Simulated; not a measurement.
# Charge states of Ge_Al in AlP

Ge on an Al site (Ge_Al) in AlP (F4̄3m), in a supercell of 54 atoms, by r²SCAN. Formation energies are given with chemical potentials of the pure elements. For Al that is the Al-rich limit. Other conditions shift all charge states alike, by an amount that depends on the compounds of Ge too. Each straight piece belongs to one charge state, whose charge is the slope; dots mark the transition levels.

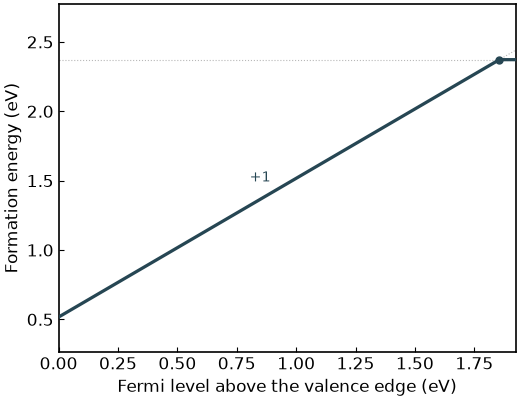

From the valence edge to the conduction edge the lowest charge state goes +1 → 0. The transition level is ε(+1/0) = 1.86 eV, counted from the valence edge. ε(+1/0) lies so close to a band edge that a cell of 54 atoms can't tell it from a shallow level.

Charge states from +1 to −1 were run. In charge state −1 carriers would sit in a band of the host, so it is left out. Charged states carry corrections for the periodic images and the potential's zero, of up to 0.26 eV. The gap is 1.92 eV in r²SCAN, as a rule still less than the measured one. Ge is taken from the pure element. If one of its compounds is more stable under these conditions, the defect costs more, by the same amount in every charge state.

Values given without a source come from calculations.

Wall times in the study that this comes from, which may hold more runs than are used here, all on 4 threads of Arm Neoverse V2, shared host:

| run | level | formula | atoms | charge | k-mesh | cutoff | runs | wall time |
| --- | --- | --- | --- | --- | --- | --- | --- | --- |
| relaxation of atoms | r2SCAN | Al26GeP27 | 54 | -1 | 2×2×2 | 500 eV | 1 | 3.2 min |
| relaxation of atoms | r2SCAN, spin-polarised | Al26GeP27 | 54 | 0 | 2×2×2 | 500 eV | 1 | 8.8 min |
| relaxation of atoms | r2SCAN | Al26GeP27 | 54 | +1 | 2×2×2 | 500 eV | 1 | 2.9 min |
| relaxation of atoms | r2SCAN, spin-polarised | Al26GeP27 | 54 | -1 | 2×2×2 | 500 eV | 1 | 10 min |
| relaxation of atoms | r2SCAN | AlP | 2 | 0 | 6×6×6 | 500 eV | 1 | 1.3 s |
| SCF, from a saved state | r2SCAN | Al26GeP27 | 54 | -1 | 2×2×2 | 500 eV | 1 | 40 s |
| SCF, from a saved state | r2SCAN, spin-polarised | Al26GeP27 | 54 | 0 | 2×2×2 | 500 eV | 3 | 2.9 to 3.1 min each |
| SCF and fields at the nuclei, from a saved state | r2SCAN, spin-polarised | Al26GeP27 | 54 | 0 | 2×2×2 | 500 eV | 1 | 76 s |
| SCF, from a saved state | r2SCAN | Al26GeP27 | 54 | +1 | 2×2×2 | 500 eV | 1 | 39 s |
| SCF and fields at the nuclei, from a saved state | r2SCAN, spin-polarised | Al26GeP27 | 54 | -1 | 2×2×2 | 500 eV | 1 | 76 s |
| SCF and bands | r2SCAN | AlP | 2 | 0 | 6×6×6 | 500 eV | 1 | 2.1 s |
| place-levels (post-processing) | r2SCAN | Al26GeP27 | 54 | 0 | – | – | 1 | 0.32 s |

Each time is that of one step. Some steps read the files of earlier runs, which need not all be listed here.
